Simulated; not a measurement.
# How the geometry moves the gap of InS (Pnnm)

Aim: gaps of InS (Pnnm) at the database cell and after a full relaxation.

Method: LDA, HSE06 and G0W0, plane waves, PAW.

The database entry behind the starting cell differs from later determinations by our own check (old, unrefined inner coordinates), so it need not match the best structure at ambient conditions.

**1. Starting point**

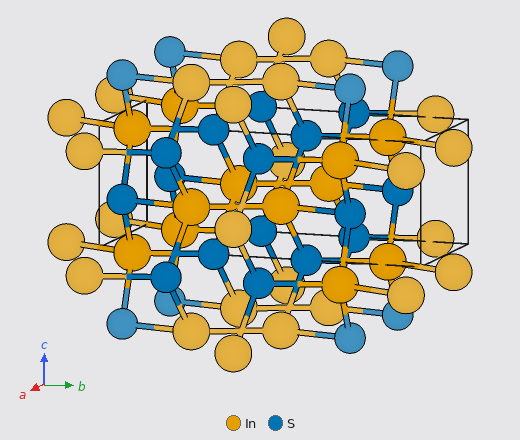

The cell as given, slightly off an axis (indium orange, sulfur blue). 2×1×1 cells are drawn. Some periodic images of atoms are drawn too.

The cell and positions come from the Crystallography Open Database and are kept as given unless a step says otherwise. The default PAW set here is soft_2. Its files were made with PBE.

**2. LDA bands at the given cell**

Levels along a band path, at the cheap level, show where the edges lie and whether the meshes to come will hold them.

This step: DFT, LDA, plane waves, PAW.

Contents of input.yaml:

```yaml
crystal:
  lattice:
    - [4.443, 0.0, 0.0]
    - [0.0, 10.642, 0.0]
    - [0.0, 0.0, 3.94]
  atoms:
    - { symbol: In, position: [0.125, 0.121, 0.0] }
    - { symbol: In, position: [0.875, 0.879, 0.0] }
    - { symbol: In, position: [0.625, 0.379, 0.5] }
    - { symbol: In, position: [0.375, 0.621, 0.5] }
    - { symbol: S, position: [0.995, 0.355, 0.0] }
    - { symbol: S, position: [0.005, 0.645, 0.0] }
    - { symbol: S, position: [0.495, 0.145, 0.5] }
    - { symbol: S, position: [0.505, 0.855, 0.5] }
kpoints:
  mp_grid: { grid: [6, 2, 6] }
  band_path:
    path:
      - [[0.0, 0.0, 0.0], [0.5, 0.0, 0.0], [0.5, 0.5, 0.0], [0.0, 0.5, 0.0], [0.0, 0.0, 0.0], [0.0, 0.0, 0.5], [0.5, 0.0, 0.5], [0.5, 0.5, 0.5], [0.0, 0.5, 0.5], [0.0, 0.0, 0.5]]
      - [[0.5, 0.0, 0.0], [0.5, 0.0, 0.5]]
      - [[0.0, 0.5, 0.0], [0.0, 0.5, 0.5]]
      - [[0.5, 0.5, 0.0], [0.5, 0.5, 0.5]]
    npoints: 10
hamiltonian:
  xc: lda
scf:
  occupations: { method: fermi_dirac, width: 0.02 }
  n_extra_bands: 6
output:
  eigenvalues: true
  write_density: true
  write_potential: true
  elf: true
  volumetric_format: npy
```

Command:

```
> dft run input.yaml --threads 3 --pin off --max-ram 92160MiB --backend cuda --events-out ev --progress --plain --runs-dir out --devices 1 --max-vram 13GiB
```

Numbers of over 12 decimals in the logs are rounded to 6 here.

Output:

```text
scf.n_extra_bands = 6 over 38 filled bands (N_el = 76.0): the run solves 44 bands
GPUs: using 1 of 1 available (devices: 1).
Engine: dft, x86_64-unknown-linux-gnu
Pseudopotentials: kind: paw
Pseudopotential: In, paw, valence charge 13, recommended cutoff 420 eV (normal), In.paw
Pseudopotential: S, paw, valence charge 6, recommended cutoff 420 eV (normal), S.paw
Functional definition: SPW92
  exchange = slater_x
  correlation = pw_c
device memory: the entry about to start is reckoned to put 3.1 GiB on a device that reports 45.5 GiB free (of which the cap on the GPU budget leaves the run 13.0 GiB)
GPU FFT provider: cuFFT
GPU libraries: cuBLAS 13.8.2, cuFFT 12.4.0, cuSOLVER 12.3.4
Crystal: 8 atoms, lattice volume = 186.293 Å³
Basis set: ecut = 420 eV, 3645 PW (Γ)
Bands: 44, of which v1, the nominal top of the filled ones, is band 38 counted from 1 (37 counted from 0)
Symmetry: 8 space group operations
Space group: Pnnm (ITA 58), of the structure as read, at distance tolerance 5.7e-5 Å
k-points: 32 of 72
Non-local potential: In, projectors of the file, l = 0: 2, l = 1: 2, l = 2: 2, l = 3: 2
Non-local potential: S, projectors of the file, l = 0: 2, l = 1: 2, l = 2: 2
PAW form: soft (Blöchl's): semilocal exchange-correlation on the pseudo side does not see the compensation charge
PAW frozen core: In, regenerated for the run's functional, and the local potential with it (the file was generated under x = pbe(κ = 0.804, μ = 0.219515), c = pbe(β = 0.066725))
PAW frozen core: S, regenerated for the run's functional, and the local potential with it (the file was generated under x = pbe(κ = 0.804, μ = 0.219515), c = pbe(β = 0.066725))
PAW one-centre angular grid: In, 590 points (default); XC on 64 Gauss nodes
PAW one-centre angular grid: S, 110 points (default); XC on 64 Gauss nodes
Initial density: superposition of atomic densities (neutral atoms: chi_scale 0, normalization atom), corrected by the library's trained network
Initial wavefunctions: pseudopotential atomic-orbital guess
GPU buffer pool allocated for 58320 grid points (all kernels)
GPU transforms: local potential and band sums: pruned to the plane-wave sphere, on 30×72×27
Functional: x = slater, c = lda
SCF iter   1: F=—  HF=-25311.030099 eV  |F-HF|=—  |Δ(HF+E_count)|=         —  Δρ=9.41e-3  dr2=2.15e-1  ethr=1.77e-3  ⟨swp⟩=7.8  Hψ=5657  notcnv=0
preconditioner: auto → Resta (q_TF=auto, 2.350 Å⁻¹)  ε∞=4.4  [insulator: Δε(μ)=0.866 eV  Ē_g=12.774 eV  σ=0.020 eV  W_gap=1.00  n_scr=42 (ndim 8)  ℏωp=23.7 eV  f_vac=0.000  D(μ)=0.00/eV (n_scr^D=0)  ε∞_Penn≈4.4]
SCF iter   2: F=—  HF=-25310.979656 eV  |F-HF|=—  |Δ(HF+E_count)|=   5.04e-2  Δρ=4.38e-3  dr2=5.11e-2  ethr=2.83e-4  ⟨swp⟩=2.0  Hψ=1857  notcnv=0
SCF iter   3: F=—  HF=-25310.964554 eV  |F-HF|=—  |Δ(HF+E_count)|=   1.51e-2  Δρ=6.51e-4  dr2=8.15e-4  ethr=6.72e-5  ⟨swp⟩=2.9  Hψ=2049  notcnv=0
SCF iter   4: F=—  HF=-25310.964533 eV  |F-HF|=—  |Δ(HF+E_count)|=   2.09e-5  Δρ=1.19e-4  dr2=2.86e-5  ethr=1.07e-6  ⟨swp⟩=2.0  Hψ=1975  notcnv=0
SCF iter   5: F=—  HF=-25310.964451 eV  |F-HF|=—  |Δ(HF+E_count)|=   8.17e-5  Δρ=2.56e-5  dr2=1.44e-6  ethr=3.76e-8  ⟨swp⟩=2.9  Hψ=2669  notcnv=0
SCF iter   6: F=-25310.964452 eV  HF=-25310.964452 eV  |F-HF|=6.04e-9  |Δ(HF+E_count)|=   3.16e-7  Δρ=4.79e-6  dr2=5.80e-8  ethr=1.32e-10  ⟨swp⟩=5.4  Hψ=4180  notcnv=0
SCF 1 converged in 6 iterations: F = -25310.964452 eV  dr2 = 5.80e-8
[...]
device memory: the entry about to start is reckoned to put 2.8 GiB on a device that reports 36.9 GiB free (of which the cap on the GPU budget leaves the run 13.0 GiB)
NSCF: frozen V_eff on 124 k-points
SCF converged after 6 iterations
Free energy (F): -25310.964452 eV
Harris-Foulkes:  -25310.964452 eV  (|F-HF|=6.04e-9)
Internal energy: -25310.964452 eV  (E = F + TS)
E sigma→0 (E₀):  -25310.964452 eV
Fermi energy:    7.894236 eV
--- Per-component energies (eV) ---
  E_band       = -178.008047
  E_kinetic    = 1399.719585
  E_local      = -5327.668432  (includes V_loc(G=0)·N_el)
  E_nonlocal   = 1600.678315
  E_hartree    = 2069.803316
  E_xc         = -1236.989896
  E_vxc        = -752.682491  (∫ρ·V_xc dr)
  E_paw        = -18338.521214  (= ΣΔE_a)
  E_vpaw       = -1237.668893  (= ΣTr[D̂ρ^β])
  E_aug_tail   = 0.000107  (compensation charges beyond the density's cutoff)
  E_ewald      = -5479.737168
  E_core_change = 1.750936  (= ΣΔE_core)
  E_smearing   = -0.000000  (= −TS)
  E_closure    = -0.000000  (closes the sum)
  Σ components = -25310.964452   (vs F -25310.964452, Δ=0.00e0)
--- Band table (eV; the first three rows and the last of 32) ---
  k-point 0: bands = [... 34 lower, 5.6676, 6.1623, 6.2814, 6.5090, 8.6200, 9.7731, 10.5295, 10.8022, ... 2 higher]
  k-point 1: bands = [... 34 lower, 5.9191, 6.2128, 6.2696, 6.4165, 9.1619, 9.8203, 10.6969, 10.9972, ... 2 higher]
  k-point 2: bands = [... 34 lower, 6.1263, 6.1964, 6.2851, 6.7375, 9.3516, 9.9335, 10.1076, 10.7083, ... 2 higher]
  k-point 31: bands = [... 34 lower, 4.7062, 4.7062, 6.4606, 6.4606, 8.3560, 8.3560, 11.4077, 11.4077, ... 2 higher]
```

Elapsed: 8.7 s, on 1 × NVIDIA H100 80GB HBM3 (shared by 6 runs) with 3 threads of AMD EPYC 7R13 (Zen 3), shared host; peak memory 1 GiB.

Numbers from this step:

```
filled bands         : 38
gap                  : 0.5130 eV
valence top at       : k = (0.400, 0.000, 0.000)
conduction bottom at : k = (0.000, 0.300, 0.000)
least direct gap     : 1.280 eV
```

The gap is indirect, with the least direct gap 0.77 eV higher.

**3. The relaxed cell**

Cell and ions were relaxed with LDA; that run is not shown. It left this cell:

It takes space group Pnnm (No. 58, orthorhombic). Conventional cell: a = 4.248 Å, b = 10.627 Å, c = 3.919 Å, α = 90.00°, β = 90.00°, γ = 90.00°. Nearest to In lie 3 S at 2.50 to 2.56 Å and 1 In at 2.74 Å. Nearest to S lie 3 In at 2.50 to 2.56 Å. Farther neighbours and most contacts between anions are not listed.

**4. LDA at the relaxed cell**

The cell differs from the one that the last finished run ended in (a 4.443 → 4.248 Å, c 3.940 → 3.919 Å; other edges change by under 0.2 %).

input.yaml, the sections that differ from step 2:

```yaml
crystal:
  lattice:
    - [4.2482857298, 0.0, 0.0]
    - [0.0, 10.6270037992, 0.0]
    - [0.0, 0.0, 3.9193717774]
  atoms:
    - { symbol: In, position: [0.1146326138, 0.1203321321, 0.0] }
    - { symbol: In, position: [0.8853673862, 0.8796678679, 0.0] }
    - { symbol: In, position: [0.6146326138, 0.3796678679, 0.5] }
    - { symbol: In, position: [0.3853673862, 0.6203321321, 0.5] }
    - { symbol: S, position: [0.9965613422, 0.3506052688, 0.0] }
    - { symbol: S, position: [0.0034386578, 0.6493947312, 0.0] }
    - { symbol: S, position: [0.4965613422, 0.1493947312, 0.5] }
    - { symbol: S, position: [0.5034386578, 0.8506052688, 0.5] }
# kpoints, hamiltonian, scf, output: as in step 2
```

Output:

```text
[...]
GPUs: using 1 of 1 available (devices: 1).
[...]
GPU FFT provider: cuFFT
GPU libraries: cuBLAS 13.8.2, cuFFT 12.4.0, cuSOLVER 12.3.4
Crystal: 8 atoms, lattice volume = 176.946 Å³
Basis set: ecut = 420 eV, 3457 PW (Γ)
Bands: 44, of which v1, the nominal top of the filled ones, is band 38 counted from 1 (37 counted from 0)
Symmetry: 8 space group operations
[...]
k-points: 32 of 72
[...]
--- Band table (eV; the first three rows and the last of 32) ---
  k-point 0: bands = [... 34 lower, 6.2959, 6.8441, 6.8775, 7.4211, 9.3378, 10.6334, 11.0288, 11.4265, ... 2 higher]
  k-point 1: bands = [... 34 lower, 6.7364, 6.8675, 6.9752, 7.2530, 9.9767, 10.6610, 11.1693, 11.7075, ... 2 higher]
  k-point 2: bands = [... 34 lower, 6.7188, 6.8821, 6.9383, 7.6118, 10.0667, 10.7266, 11.1239, 11.4731, ... 2 higher]
  k-point 31: bands = [... 34 lower, 5.2144, 5.2144, 6.9086, 6.9086, 9.1155, 9.1155, 12.0443, 12.0443, ... 2 higher]
[key lines of the parts left out:]
SCF converged after 6 iterations
Free energy (F): -25311.088777 eV
Fermi energy:    8.674347 eV
```

Run time: 6.4 s. Hardware: 1 × NVIDIA H100 80GB HBM3 (shared by 6 runs) with 3 threads; peak memory 1 GiB; 5.8 s of CPU time.

Numbers from this step:

- gap: 0.6422 eV
- valence top at: k = (0.350, 0.000, 0.000)
- conduction bottom at: k = (0.000, 0.300, 0.000)
- least direct gap: 1.413 eV

The gap is indirect, with the least direct gap 0.77 eV higher.

**5. HSE06 at the relaxed cell**

The screened hybrid is the usual rung above semilocal functionals: a quarter of exact exchange, cut off beyond a few ångström.

This step: DFT, HSE06, plane waves, PAW.

Contents of input.yaml:

```yaml
crystal:
  lattice:
    - [4.2482857298, 0.0, 0.0]
    - [0.0, 10.6270037992, 0.0]
    - [0.0, 0.0, 3.9193717774]
  atoms:
    - { symbol: In, position: [0.1146326138, 0.1203321321, 0.0] }
    - { symbol: In, position: [0.8853673862, 0.8796678679, 0.0] }
    - { symbol: In, position: [0.6146326138, 0.3796678679, 0.5] }
    - { symbol: In, position: [0.3853673862, 0.6203321321, 0.5] }
    - { symbol: S, position: [0.9965613422, 0.3506052688, 0.0] }
    - { symbol: S, position: [0.0034386578, 0.6493947312, 0.0] }
    - { symbol: S, position: [0.4965613422, 0.1493947312, 0.5] }
    - { symbol: S, position: [0.5034386578, 0.8506052688, 0.5] }
kpoints:
  mp_grid: { grid: [4, 2, 4] }
  band_path:
    path:
      - [0.0, 0.0, 0.0]
      - [0.5, 0.0, 0.0]
      - [0.5, 0.5, 0.0]
      - [0.0, 0.5, 0.0]
      - [0.0, 0.0, 0.5]
      - [0.5, 0.0, 0.5]
      - [0.5, 0.5, 0.5]
      - [0.0, 0.5, 0.5]
      - [0.4, 0.0, 0.0]
      - [0.0, 0.3, 0.0]
      - [0.35, 0.0, 0.0]
    npoints: 1
hamiltonian:
  xc: hse06
scf:
  occupations: { method: fixed }
  n_extra_bands: 6
output:
  eigenvalues: true
```

Output:

```text
[...]
GPUs: using 1 of 1 available (devices: 1).
[...]
davidson cushion auto → on  (no smearing: the cushion is to keep the highest requested band from converging to the state above it; pin scf.eigensolver.cushion to override)
[...]
GPU FFT provider: cuFFT
GPU libraries: cuBLAS 13.8.2, cuFFT 12.4.0, cuSOLVER 12.3.4
Crystal: 8 atoms, lattice volume = 176.946 Å³
Basis set: ecut = 420 eV, 3457 PW (Γ)
[...]
Fermi energy:    7.892185 eV
[...]
--- Band table (eV; the first three rows and the last of 18) ---
  k-point 0: bands = [... 34 lower, 5.8914, 6.4707, 6.5108, 7.3126, 10.1037, 11.3741, 11.7715, 12.1353, ... 2 higher]
  k-point 1: bands = [... 34 lower, 6.3815, 6.5103, 6.9172, 7.1586, 11.4015, 11.4401, 11.4576, 12.1375, ... 2 higher]
  k-point 2: bands = [... 34 lower, 6.6174, 6.6174, 7.1974, 7.1974, 10.8400, 10.8400, 11.9566, 11.9566, ... 2 higher]
  k-point 17: bands = [... 34 lower, 4.7772, 4.7772, 6.6253, 6.6253, 9.8856, 9.8856, 12.7781, 12.7781, ... 2 higher]
[key lines of the parts left out:]
Free energy (F): -26021.665920 eV
```

Wall time 34 s (1 × NVIDIA H100 80GB HBM3 (shared by 6 runs) with 3 threads); peak memory 1.4 GiB.

Numbers from this step:

```yaml
gap: 1.503 eV
valence_top_at: k = (0.400, 0.000, 0.000)
conduction_bottom_at: k = (0.000, 0.300, 0.000)
least_direct_gap: 2.257 eV
```

The gap stands +0.86 eV against LDA.

**6. G0W0 at the relaxed cell**

G0W0 replaces the xc potential by the self-energy, built once from these orbitals. Only a window of levels is corrected, while the sums run over the empty bands that the input names.

This step: G0W0 on LDA, plane waves, PAW.

Changes to input.yaml since step 5:

```diff
@@ -16,22 +16,11 @@
   mp_grid: { grid: [4, 2, 4] }
-  band_path:
-    path:
-      - [0.0, 0.0, 0.0]
-      - [0.5, 0.0, 0.0]
-      - [0.5, 0.5, 0.0]
-      - [0.0, 0.5, 0.0]
-      - [0.0, 0.0, 0.5]
-      - [0.5, 0.0, 0.5]
-      - [0.5, 0.5, 0.5]
-      - [0.0, 0.5, 0.5]
-      - [0.4, 0.0, 0.0]
-      - [0.0, 0.3, 0.0]
-      - [0.35, 0.0, 0.0]
-    npoints: 1
 hamiltonian:
-  xc: hse06
+  xc: lda
 scf:
   occupations: { method: fixed }
-  n_extra_bands: 6
-output:
-  eigenvalues: true
+gw:
+  n_empty_bands: 450
+  ecut_chi: 108
+  qp_bands: [v2, c2]
+  qp_kpoints: band_edges
+  screening: { model: contour_deformation }
```

Output:

```text
GPUs: using 1 of 1 available (devices: 1).
[...]
GPU FFT provider: cuFFT
GPU libraries: cuBLAS 13.8.2, cuFFT 12.4.0, cuSOLVER 12.3.4
Crystal: 8 atoms, lattice volume = 176.946 Å³
Basis set: ecut = 420 eV, 3457 PW (Γ)
Bands: 46, of which v1, the nominal top of the filled ones, is band 38 counted from 1 (37 counted from 0)
Symmetry: 8 space group operations
[...]
k-points: 18 of 32
[...]
2    40     10.2114    -8.4157    -3.7027   -12.4515  0.7828    10.5462    10.5446  root
[...]
17    37      6.9073   -16.9861     1.7867   -14.9035  0.7454     6.6096     6.6112  root
    17    38      6.9073   -16.9861     1.7867   -14.9035  0.7454     6.6096     6.6112  root
    17    39      9.1146   -10.5961    -3.5927   -14.7025  0.7768     9.6313     9.6283  root
    17    40      9.1146   -10.5961    -3.5927   -14.7025  0.7768     9.6313     9.6283  root
[key lines of the parts left out:]
SCF converged after 7 iterations
Free energy (F): -25311.092849 eV
Fermi energy:    8.000068 eV
```

Wall time 46 s (1 × NVIDIA H100 80GB HBM3 (shared by 6 runs) with 3 threads); peak memory 2.2 GiB; 71 s of CPU time.

Numbers from this step:

| Quantity | Value |
| --- | --- |
| bands summed | 488 |
| RPA ε∞ on this mesh (eigenvalues) | 9.246, 9.524, 13.67 |
| plane waves in the screening matrix | 451 |
| G0W0 gap on the mesh | 1.824 eV |
| k of the valence top | -0.5, -0.5, 0 |
| k of the conduction bottom | -0.5, -0.5, -0.5 |
| starting gap on the mesh | 1.115 eV |
| least direct G0W0 gap on the computed points | 2.551 eV |

The gap on the mesh goes from 1.11 eV to 1.82 eV, a correction of +0.71 eV. Between the two edge states, bare exchange in place of the xc potential would open the gap by 5.46 eV, and correlation takes back 4.75 eV. The start differs from the 0.64 eV found before because this mesh misses an edge.

**7. G0W0 at the given cell**

Contents of input.yaml:

```yaml
crystal:
  lattice:
    - [4.443, 0.0, 0.0]
    - [0.0, 10.642, 0.0]
    - [0.0, 0.0, 3.94]
  atoms:
    - { symbol: In, position: [0.125, 0.121, 0.0] }
    - { symbol: In, position: [0.875, 0.879, 0.0] }
    - { symbol: In, position: [0.625, 0.379, 0.5] }
    - { symbol: In, position: [0.375, 0.621, 0.5] }
    - { symbol: S, position: [0.995, 0.355, 0.0] }
    - { symbol: S, position: [0.005, 0.645, 0.0] }
    - { symbol: S, position: [0.495, 0.145, 0.5] }
    - { symbol: S, position: [0.505, 0.855, 0.5] }
kpoints:
  mp_grid: { grid: [4, 2, 4] }
hamiltonian:
  xc: lda
scf:
  occupations: { method: fixed }
gw:
  n_empty_bands: 474
  ecut_chi: 108
  qp_bands: [v2, c2]
  qp_kpoints: band_edges
  screening: { model: contour_deformation }
```

Output:

```text
GPUs: using 1 of 1 available (devices: 1).
[...]
GPU FFT provider: cuFFT
GPU libraries: cuBLAS 13.8.2, cuFFT 12.4.0, cuSOLVER 12.3.4
Crystal: 8 atoms, lattice volume = 186.293 Å³
Basis set: ecut = 420 eV, 3645 PW (Γ)
Bands: 46, of which v1, the nominal top of the filled ones, is band 38 counted from 1 (37 counted from 0)
Symmetry: 8 space group operations
[...]
k-points: 18 of 32
[...]
3    40      8.4094   -11.4895    -3.1137   -15.0043  0.7622     8.8123     8.8105  root *
[...]
17    37      6.4602   -16.7579     1.7052   -14.7693  0.7392     6.1751     6.1768  root
    17    38      6.4602   -16.7579     1.7052   -14.7693  0.7392     6.1751     6.1768  root
    17    39      8.3556   -10.4673    -3.5395   -14.4998  0.7706     8.8518     8.8487  root
    17    40      8.3556   -10.4673    -3.5395   -14.4998  0.7706     8.8518     8.8487  root
[key lines of the parts left out:]
SCF converged after 7 iterations
Free energy (F): -25310.959558 eV
Fermi energy:    7.329736 eV
```

The job ended after 40 s (1 × NVIDIA H100 80GB HBM3 (shared by 6 runs) with 3 threads; peak memory 2.3 GiB; 65 s of CPU time).

Numbers from this step:

| Item | Value |
| --- | --- |
| bands summed | 512 |
| RPA ε∞ on this mesh (eigenvalues) | 9.072, 9.362, 16.20 |
| plane waves in the screening matrix | 475 |
| G0W0 gap on the mesh | 1.680 eV |
| k of the valence top | -0.5, -0.5, 0 |
| k of the conduction bottom | 0, -0.5, 0 |
| starting gap on the mesh | 1.026 eV |
| least direct G0W0 gap on the computed points | 2.474 eV |

The gap on the mesh goes from 1.03 eV to 1.68 eV, a correction of +0.65 eV, though a band edge has moved to another state. The start differs from the 0.51 eV found before because this mesh misses an edge.

**8. Together**

G0W0 rows are gaps on the mesh, lowered by the amount that the mesh misses the start's edges, a rough step that assumes the same correction there.

| level | given cell (eV) | relaxed cell (eV) | change (eV) |
| --- | --- | --- | --- |
| LDA | 0.51 | 0.64 | +0.13 |
| HSE06 | - | 1.50 | - |
| G0W0@LDA | 1.68 | 1.35 | −0.33 |

**9. What came out**

```json
{
 "volume change": "−5.0 %",
 "LDA, given cell": "0.51 eV",
 "LDA, relaxed cell": "0.64 eV",
 "HSE06, relaxed cell": "1.50 eV",
 "G0W0@LDA, relaxed cell": "1.35 eV",
 "G0W0@LDA, given cell": "1.68 eV",
 "known limits": "not at the basis limit; no spin-orbit coupling; coarse k mesh"
}
```

**Reading.** Relaxation changes the volume by −5.0 % and the gap by +0.13 eV (LDA) and −0.33 eV (G0W0@LDA). Bands and cutoff are finite, so the gap is not at the basis limit. The miss can reach some tenths of an eV and take either sign; the mesh is an error of its own. The 4×2×4 mesh is coarse for this cell (its supercell is 16 Å along the shortest edge). The RPA ε∞ on it, from the LDA start, is 9.07, 9.36 and 16.20; such meshes misread the long-range screening, most where the gap is narrow. The many-body steps are scalar-relativistic: spin-orbit coupling is not in them.

[Paths, hosts, dates, memory and timing lines, banners, echoed tables and standing remarks are left out of the program output.]

[Logs are printed without paths, hosts, clocks, repeated set-up lines and the standing remarks that a program may print on its own settings, such as how far it seeks lower states.]

[Runs of the session that timed out or met a known fault of the program may be left out.]

[Cells called generated may have been cut or substituted from an entry of the Crystallography Open Database or the Materials Project.]

[Hosts, paths, dates, database ids (printed as entryN), source tags and the programs' standing remarks are cut or masked in the printed files.]
